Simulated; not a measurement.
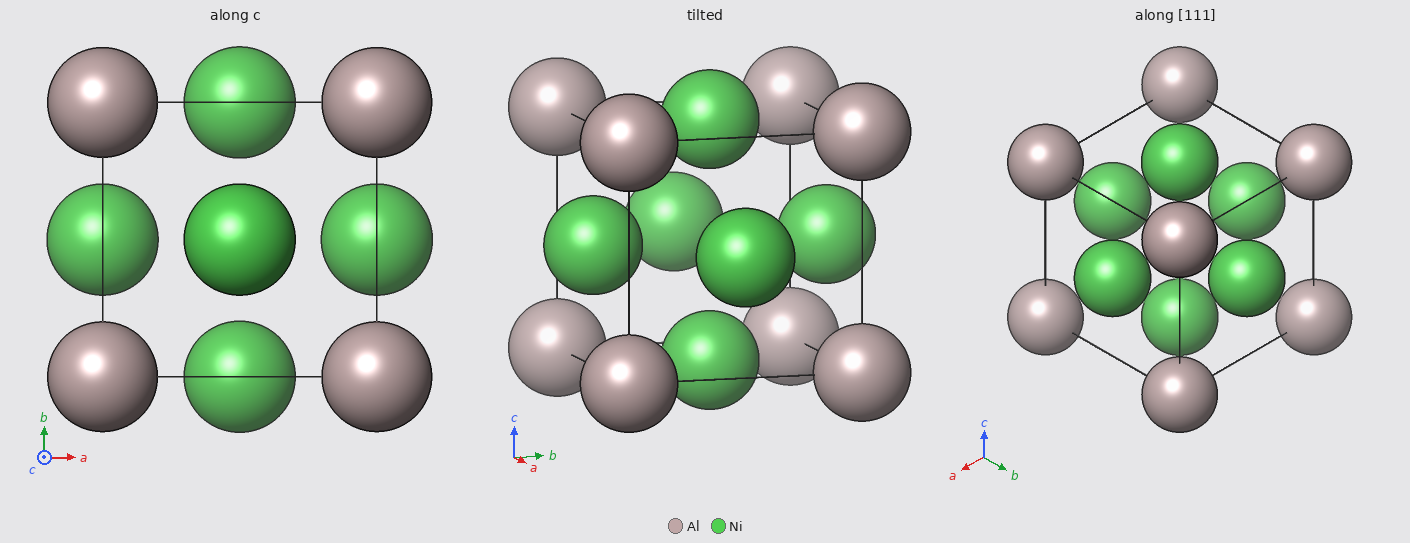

Spheres-only representation of a periodic structure, projected along the c axis, slightly off an axis and along [111]. The conventional unit cell is drawn as a box.

It has the composition AlNi$_{3}$. Its lattice is primitive cubic, its space group Pm-3m (No. 221). Type of structure: Cu₃Au (L1₂) type. Counting shared atoms by their share gives 1 Al, 3 Ni, or 4 atoms. Al is coordinated by twelve Ni in a cuboctahedral arrangement. The coordination shell of Ni holds eight Ni and four Al in a cuboctahedral arrangement.

It goes back to a structure listed in the Materials Project. Earlier steps of the study, as a rule a relaxation of our own, may have changed the cell and positions, so they can lie some per cent off the listed ones. It was set up as input for a calculation with the program.

The run behind this (16 atoms in its input, 2 SCF iterations) was stopped at its time limit after 66 s of wall time on 2 threads of Arm Neoverse V2, with a peak memory of 3.6 GiB. The host was shared with other jobs. The program was a development build.
